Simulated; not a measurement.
Pt₃C (slab)

```
Pt C
1.0
     2.77040    0.00000    0.00000
     0.00000    2.77040    0.00000
     0.00000    0.00000   20.79783
Pt C
3 1
Direct
  0.50000 0.50000 0.19233
  0.00000 0.00000 0.28366
  0.50000 0.50000 0.37493
  0.66667 0.66667 0.56101
```

A point of a scan over the structure, not its minimum; PAW files of the earlier set (soft_1); spin-polarised.

Method: DFT PBEsol, scalar-relativistic, plane waves, PAW.

Core electrons are frozen (PAW), and the valence fields are smoothed inside the atomic spheres.

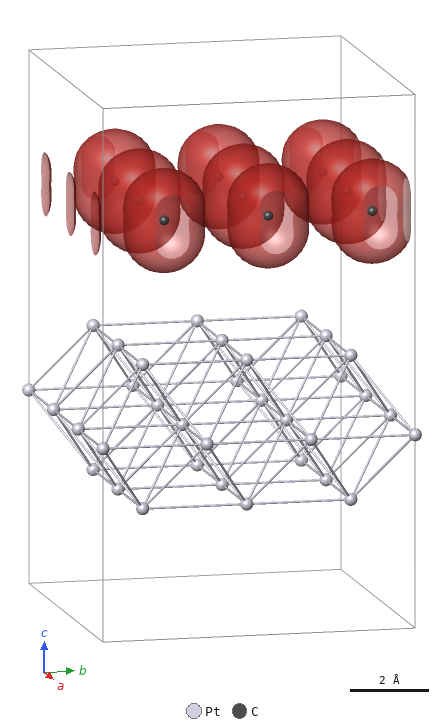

Figure 1. Isosurfaces of the spin density (up minus down) at +0.03 (red) and −0.03 e/Å³ (blue), seen slightly off an axis. Sticks mark near contacts.

**Where is the spin, and how is it ordered?**

The spin density sits on C: +0.8 μB in one cell of 4 atoms: a single local moment. The cell of the calculation (4 atoms) carries 1.1 μB of net spin moment. Only one sign reaches the isovalue.

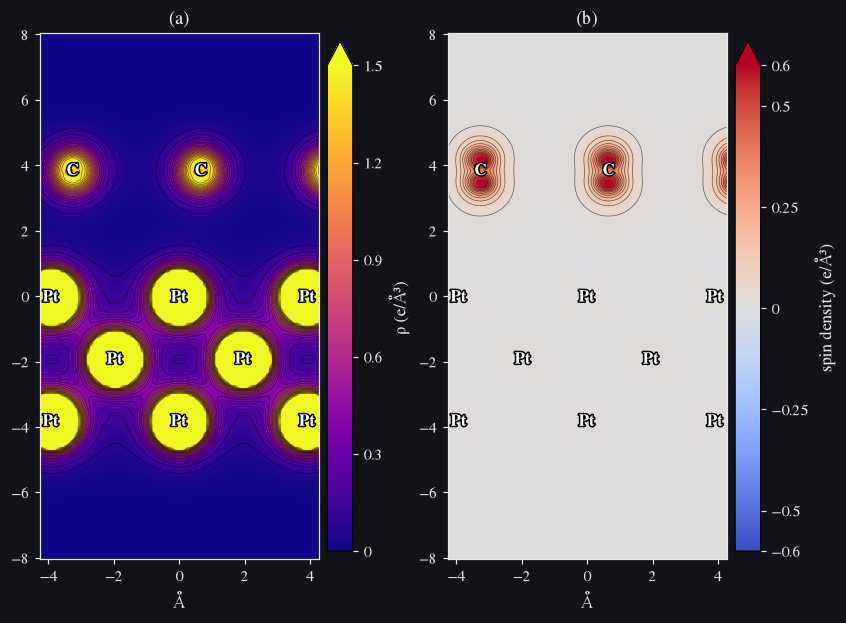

Figure 2. (a) valence charge density (pseudo); (b) magnetisation density (up minus down) on the (11̄0) plane of the calculation cell, a cut from vacuum to vacuum.

**Describe what can be read from this map.**

The plane passes through Pt and C nuclei. Pt–Pt (2.73 Å): the density is about 0.41 e/Å³ at the midpoint. The density dies away to nearly zero in the vacuum.

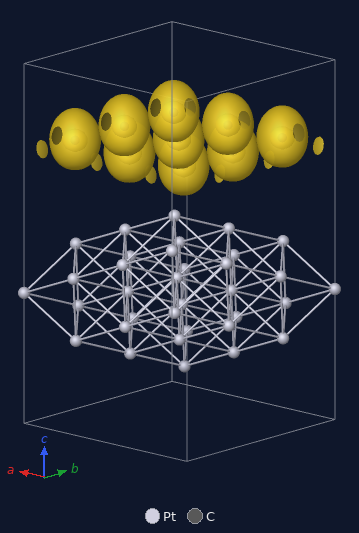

Figure 3. Isosurface of the electron localisation function at 0.75 (yellow), seen at an oblique angle. Core shells and regions of very low density are left out. Sticks mark near contacts.

**Where are the electrons localised?**

The ELF exceeds this value in one region wrapped around C (its valence shell), counted in one cell of 4 atoms. Counts are for one cell; the picture repeats the cell along the surface.


Pt–Pt (2.73 Å): the ELF is about 0.30 at the midpoint (no localised pair shows between them). C–C (2.77 Å): the ELF peaks at about 0.85 in the valence shell of C, 0.7 Å from its nucleus, and drops to about 0.25 between the two atoms.

**Metal or insulator at this level of theory?**

It is metallic or semimetallic at this level of theory: no gap opens.

The PBEsol single point behind this (4 atoms in its input) needed 63 s (wall time) on one thread of Arm Neoverse V2, with a peak memory of 0.5 GiB. Command: `dft run input.yaml --threads 1 --pin off --max-ram 3072MiB --backend cpu --events-out ev --progress --plain --runs-dir out`. The host was shared, and the program was a development build.
